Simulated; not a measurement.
# From r2SCAN to G0W0: Cs2AgSbBr6 (Fm-3m)

How far does one-shot GW move the r2SCAN gap of Cs2AgSbBr6 (Fm-3m)?

Method: r2SCAN, then G0W0 on it, plane waves, PAW.

**Experimental background.**

- Gap 2.18 eV: indirect optical gap from Tauc plot; photothermal deflection spectroscopy; film (solution-processed film on quartz, about 200 nm thick) (“Bandgap Lowering in Mixed Alloys of Cs2Ag(SbxBi1-x)Br6 Double Perovskite Thin Films”, 2020, arxiv:2007.00388).

Most raw output is cut from this account.

In doubt: one-shot GW on d or f shells is unsure (step 3), so the values of those runs are not to be relied on.

### 1. The starting structure

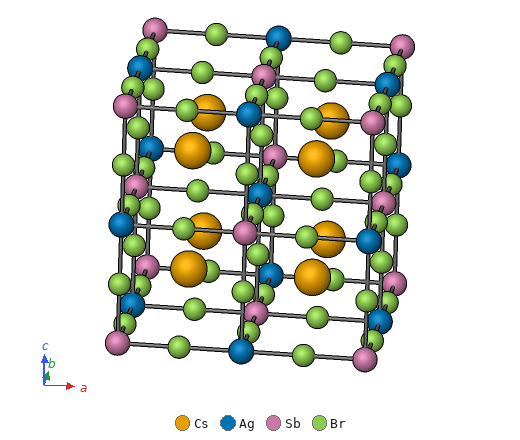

The starting structure, seen slightly off an axis (caesium orange, silver blue, antimony pink, bromine green). This picture shows the conventional cell, with its axes. Some periodic images of atoms are drawn too.

The cell and positions are those that the Materials Project relaxed with its own functionals (PBE, PBE+U or r2SCAN), kept fixed. Spin-orbit coupling is left out unless a step names it.

### 2. Bands along the symmetry lines

The cheap functional maps the bands first; the places of the edges decide which points the dearer methods must see.

This step: DFT, r2SCAN, plane waves, PAW; PAW set soft_1.

File input.yaml:

```yaml
crystal:
  lattice:
    - [0.0, 5.689253, 5.689253]
    - [5.689253, 0.0, 5.689253]
    - [5.689253, 5.689253, 0.0]
  atoms:
    - { symbol: Cs, position: [0.75, 0.75, 0.75] }
    - { symbol: Cs, position: [0.25, 0.25, 0.25] }
    - { symbol: Ag, position: [0.5, 0.5, 0.5] }
    - { symbol: Sb, position: [0.0, 0.0, 0.0] }
    - { symbol: Br, position: [0.751554, 0.248446, 0.248446] }
    - { symbol: Br, position: [0.248446, 0.248446, 0.751554] }
    - { symbol: Br, position: [0.248446, 0.751554, 0.751554] }
    - { symbol: Br, position: [0.248446, 0.751554, 0.248446] }
    - { symbol: Br, position: [0.751554, 0.248446, 0.751554] }
    - { symbol: Br, position: [0.751554, 0.751554, 0.248446] }
kpoints:
  mp_grid: { grid: [4, 4, 4] }
  band_path:
    path:
      - [[0.0, 0.0, 0.0], [0.5, 0.0, 0.5], [0.625, 0.25, 0.625]]
      - [[0.375, 0.375, 0.75], [0.0, 0.0, 0.0], [0.5, 0.5, 0.5], [0.5, 0.25, 0.75], [0.5, 0.0, 0.5]]
    npoints: 10
hamiltonian:
  xc: r2scan
  pseudopotentials: { kind: paw, paw: { folder: soft_1 } }
scf:
  occupations: { method: fermi_dirac, width: 0.02 }
  n_extra_bands: 7
output:
  eigenvalues: true
  forces: true
  stress: true
  write_density: true
  write_potential: true
  elf: true
  volumetric_format: npy
```

On the command line:

```bash
> dft run input.yaml --threads 3 --pin off --max-ram 92160MiB --backend cuda --events-out ev --progress --plain --runs-dir out --devices 1 --max-vram 13GiB
```

Run time: 12 s. Hardware: 1 × NVIDIA H100 80GB HBM3 (shared by 6 runs) with 3 threads of AMD EPYC 7R13 (Zen 3), shared host; peak memory 1.7 GiB.

Numbers from this step:

- pressure: -0.8310 GPa
- filled bands: 47
- gap: 1.203 eV
- valence top at: X
- conduction bottom at: L
- least direct gap: 2.214 eV

The gap is indirect, with the least direct gap 1.01 eV higher.

The electronic bands at the labelled points (eV, zero at the top of the highest nominally filled band):

```csv
point,band 44,band 45,band 46,band 47,band 48,band 49,band 50,band 51
Γ,-1.44,-1.44,-1.07,-1.07,2.24,2.24,2.24,4.02
X,-1.78,-1.46,-1.08,0.00,2.64,2.64,2.93,4.38
U,-1.75,-1.61,-1.35,-0.19,2.18,2.86,3.07,5.06
jump to K,-1.75,-1.61,-1.35,-0.19,2.18,2.86,3.07,5.06
Γ,-1.44,-1.44,-1.07,-1.07,2.24,2.24,2.24,4.02
L,-1.72,-1.53,-1.53,-1.15,1.20,3.42,3.42,5.33
W,-1.68,-1.68,-1.57,-0.11,2.46,2.80,2.80,5.20
X,-1.78,-1.46,-1.08,0.00,2.64,2.64,2.93,4.38
```

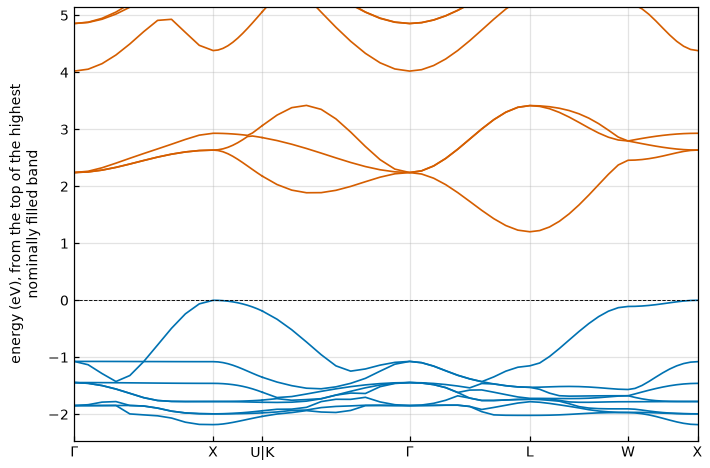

Electronic bands along the path; lines of filled and empty bands in two colours.

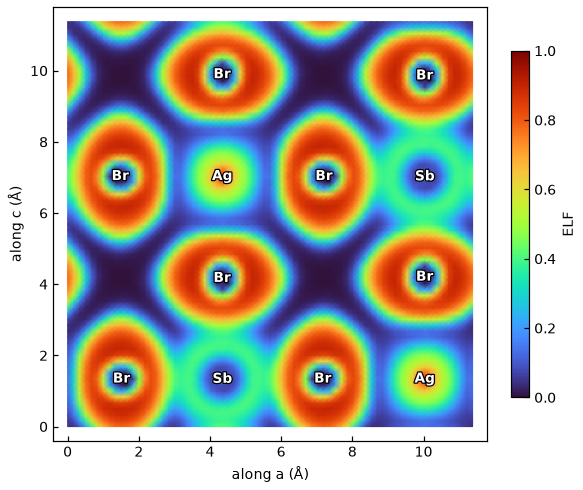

ELF in the ac plane of the conventional cell at fractional y = 0.000, with atoms of Ag and Sb and Br within 0.2 Å of it. It is the smooth field of the valence electrons, not physical close to the nuclei. The map starts off the cell's origin, so that atoms lie inside it.

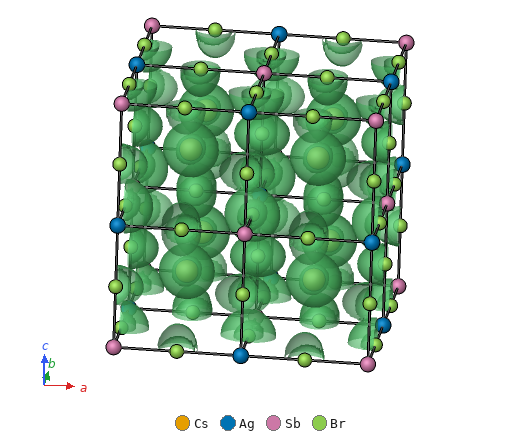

Surface of ELF = 0.82.

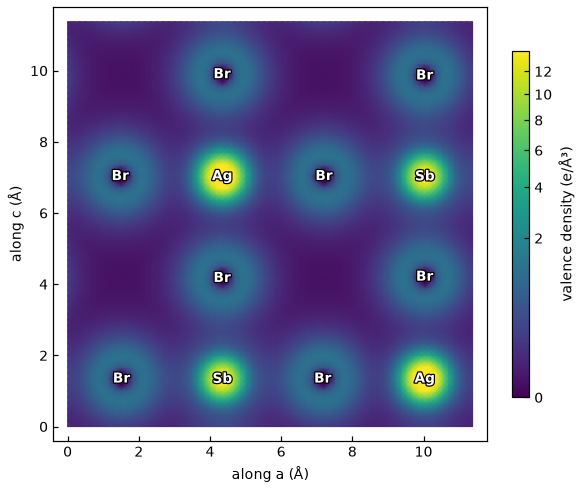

Valence density in the ac plane of the conventional cell at fractional y = 0.000, with atoms of Ag and Sb and Br within 0.2 Å of it. It is the smooth field of the valence electrons, not physical close to the nuclei. The map starts off the cell's origin, so that atoms lie inside it. The colour scale is stretched toward low values.

### 3. G0W0 on the 2×2×2 mesh

Now the one-shot GW correction: screening in the RPA, then the self-energy of the levels asked for. This step takes PAW set soft_1 files.

This step: G0W0 on r2SCAN, plane waves, PAW; PAW set soft_1.

input.yaml, the sections that differ from step 2:

```yaml
kpoints:
  mp_grid: { grid: [2, 2, 2] }
scf:
  occupations: { method: fixed }
gw:
  n_empty_bands: 1099
  ecut_chi: 120.0
  qp_bands: [v3, c3]
  qp_kpoints: band_edges
  screening: { model: contour_deformation }
# crystal, hamiltonian: as in step 2
# output: removed
```

Elapsed: 26 s, on 1 × NVIDIA H100 80GB HBM3 (shared by 6 runs) with 3 threads; peak memory 3.2 GiB; 43 s of CPU time.

Numbers from this step:

```
bands summed                                 : 1146
RPA ε∞ on this mesh (eigenvalues)            : 5.267, 5.267, 5.267
plane waves in the screening matrix          : 1067
q-points in the mesh                         : 8
G0W0 gap on the mesh                         : 1.944 eV
k of the valence top                         : 0, -0.5, -0.5
k of the conduction bottom                   : 0, 0, -0.5
starting gap on the mesh                     : 1.184 eV
Z at the valence top                         : 0.7587
Z at the conduction bottom                   : 0.7792
least direct G0W0 gap on the computed points : 3.205 eV
```

The gap on the mesh goes from 1.18 eV to 1.94 eV, a correction of +0.76 eV. Between the two edge states, bare exchange in place of the xc potential would open the gap by 6.14 eV, and correlation takes back 5.38 eV.

Limits: finite bands, cutoff and mesh; d shell near the gap, gap tends to lie low; no spin-orbit coupling; coarse k mesh. v1 is the top filled band, c1 the lowest empty one. Levels before and after the correction, in eV, zero at the valence-band top of each column:

|  | conduction bottom | valence top |
| --- | --- | --- |
| Kohn-Sham | 1.18 | 0.00 |
| G0W0 | 1.94 | 0.00 |

|  | level | occupation | energy (eV) |
| --- | --- | --- | --- |
| Kohn-Sham | (0 0 -0.5) v3-v2 | 2 | -1.520 |
| Kohn-Sham | (0 0 -0.5) v1 | 2 | -1.154 |
| Kohn-Sham | (0 0 -0.5) c1 | 0 | 1.184 |
| Kohn-Sham | (0 0 -0.5) c2-c3 | 0 | 3.399 |
| Kohn-Sham | (0 -0.5 -0.5) v3 | 2 | -1.448 |
| Kohn-Sham | (0 -0.5 -0.5) v2 | 2 | -1.069 |
| Kohn-Sham | (0 -0.5 -0.5) v1 | 2 | 0.000 |
| Kohn-Sham | (0 -0.5 -0.5) c1-c2 | 0 | 2.616 |
| Kohn-Sham | (0 -0.5 -0.5) c3 | 0 | 2.910 |
| G0W0 | (0 0 -0.5) v3-v2 | 2 | -1.741 |
| G0W0 | (0 0 -0.5) v1 | 2 | -1.261 |
| G0W0 | (0 0 -0.5) c1 | 0 | 1.944 |
| G0W0 | (0 0 -0.5) c2-c3 | 0 | 4.297 |
| G0W0 | (0 -0.5 -0.5) v3 | 2 | -1.797 |
| G0W0 | (0 -0.5 -0.5) v2 | 2 | -1.121 |
| G0W0 | (0 -0.5 -0.5) v1 | 2 | 0.000 |
| G0W0 | (0 -0.5 -0.5) c1-c2 | 0 | 3.452 |
| G0W0 | (0 -0.5 -0.5) c3 | 0 | 3.778 |

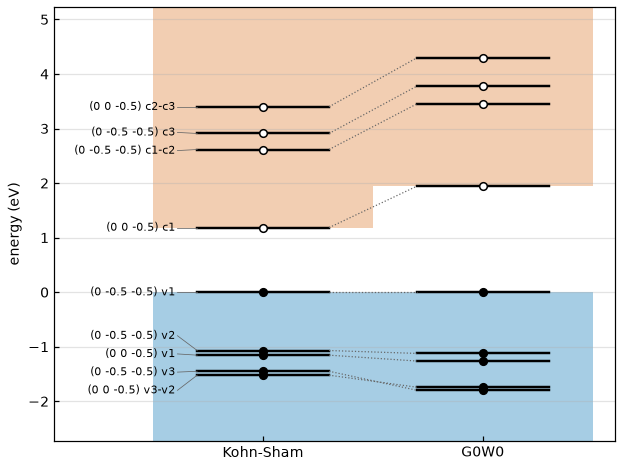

Levels before and after the correction. Shaded: valence and conduction bands. Filled marks are occupied levels, open marks empty ones.

How the two edges are built up, in eV (the quasiparticle level is the starting level plus Σx plus Σc less Vxc):

```csv
run,edge,start,Σx,Σc,Vxc,Z,QP
G0W0,valence top,3.75,-23.07,1.86,-20.75,0.76,3.28
G0W0,conduction bottom,4.94,-9.35,-3.52,-13.16,0.78,5.23
```

### 4. What spin-orbit coupling does to the gap

Spin-orbit coupling can split or shift the edges; a non-collinear run measures by how much.

This step: DFT, r2SCAN with spin-orbit coupling, plane waves, PAW; PAW set soft_1.

input.yaml, as its differences from that of step 3:

```diff
@@ -17,13 +17,29 @@
 kpoints:
-  mp_grid: { grid: [2, 2, 2] }
+  mp_grid: { grid: [4, 4, 4] }
+  band_path:
+    path:
+      - [0.0, 0.0, 0.0]
+      - [0.5, 0.0, 0.5]
+      - [0.625, 0.25, 0.625]
+      - [0.375, 0.375, 0.75]
+      - [0.5, 0.5, 0.5]
+      - [0.5, 0.25, 0.75]
+      - [0.5, 0.4, 0.6]
+    npoints: 1
 hamiltonian:
   xc: r2scan
-  pseudopotentials: { kind: paw, paw: { folder: soft_1 } }
+  pseudopotentials: { kind: paw_fr, paw: { folder: soft_1 } }
 scf:
-  occupations: { method: fixed }
-gw:
-  n_empty_bands: 1099
-  ecut_chi: 120.0
-  qp_bands: [v3, c3]
-  qp_kpoints: band_edges
-  screening: { model: contour_deformation }
+  occupations: { method: fermi_dirac, width: 0.02 }
+  n_extra_bands: 14
+magnetization:
+  noncollinear: true
+  spin_orbit: true
+output:
+  eigenvalues: true
+  forces: true
+  stress: true
+  write_density: true
+  write_potential: true
+  elf: true
+  volumetric_format: npy
```

It took 18 s on 1 × NVIDIA H100 80GB HBM3 (shared by 6 runs) with 3 threads; peak memory 2.2 GiB.

This step gave:

* pressure: -0.8146 GPa
* gap: 1.165 eV
* valence top at: X
* conduction bottom at: L
* least direct gap: 2.159 eV

The gap stands −0.04 eV against r2SCAN.

With spin-orbit coupling the r2SCAN gap goes from 1.203 eV to 1.165 eV, a change of −0.038 eV, read at the same corners and edge points and on the mesh. Added to the G0W0 gap, 1.944 eV, it gives 1.906 eV.

### 5. Summary of results

```
r2SCAN gap                 : 1.20 eV, indirect
G0W0 gap on the mesh       : 1.94 eV, from k = (0.000, -0.500, -0.500) to k = (0.000, 0.000, -0.500)
with the spin-orbit change : 1.91 eV
GW settings                : 2×2×2 mesh, 1099 empty bands, screening to 120 eV, PAW set soft_1 files
known limits               : not at the basis limit; d shell near the gap, gap tends to lie low; coarse k mesh
```

The correction moves the gap on the mesh from 1.18 eV to 1.94 eV (+0.76 eV): the valence edge shifts by −0.47 eV and the conduction edge by +0.29 eV on the run's own scale. Z is 0.76 and 0.78 at the edges, as usual for well-defined quasiparticles. The GW step took 26 s, about 2.3 times the 12 s of the r2SCAN step. Bands and cutoff are finite, so the gap is not at the basis limit. The miss can reach some tenths of an eV and take either sign; the mesh is an error of its own. Against experiment, by G0W0@r2SCAN with the spin-orbit change: the gap of 1.91 eV lies −0.27 eV from the measured 2.18 eV (indirect, 2020). The calculation has static nuclei and no excitons; a measured gap holds zero-point and thermal motion, which mostly lowers it. The 2×2×2 mesh is coarse for this cell (its supercell is 16 Å along the shortest edge). The RPA ε∞ on it, from the r2SCAN start, is 5.27; such meshes misread the long-range screening, most where the gap is narrow. A d shell, filled or nearly so, lies near the gap. One-shot GW converges very slowly in bands there, not always from below, and on a semilocal start the gap tends to come out low; starts rich in exact exchange can overshoot instead.

[Paths, hosts, dates, memory and timing lines, banners, echoed tables and standing remarks are left out of the program output.]

[Logs are printed without paths, hosts, clocks, repeated set-up lines and the standing remarks that a program may print on its own settings, such as how far it seeks lower states.]

[Runs of the session that timed out or met a known fault of the program may be left out.]

[Cells called generated may have been cut or substituted from an entry of the Crystallography Open Database or the Materials Project.]

[Hosts, paths, dates, database ids (printed as entryN), source tags and the programs' standing remarks are cut or masked in the printed files.]
